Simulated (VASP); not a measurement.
# Neighbours in SmS, shell by shell

SmS (space group Fm3̄m, No. 225), a = 5.844 Å. This is the relaxed structure, by r²SCAN+U in VASP.

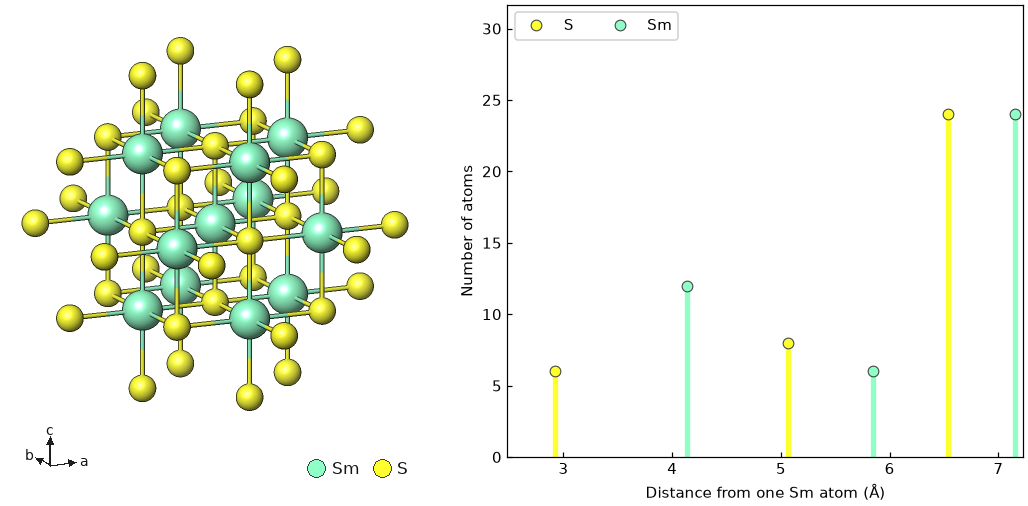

Counting outward from one Sm, the atoms come in shells: 6 S at 2.92 Å, 12 Sm at 4.13 Å, 8 S at 5.06 Å and 6 Sm at 5.84 Å. A pair distribution function has its peaks at these distances, each broadened by the atoms' motion. The nearest other Sm atoms lie 4.13 Å away, 1.41 times as far as the first shell.

| distance (Å) | element | atoms |
| --- | --- | --- |
| 2.922 | S | 6 |
| 4.132 | Sm | 12 |
| 5.061 | S | 8 |
| 5.844 | Sm | 6 |
| 6.534 | S | 24 |
| 7.157 | Sm | 24 |

Cost of the run (VASP, cell relaxation, r2SCAN+U, spin-polarised, SmS, 2 atoms, k-mesh 10×10×10, cutoff 450 eV): 10 min of wall time on 4 MPI ranks of Intel Xeon 6975P-C (Granite Rapids), shared host.
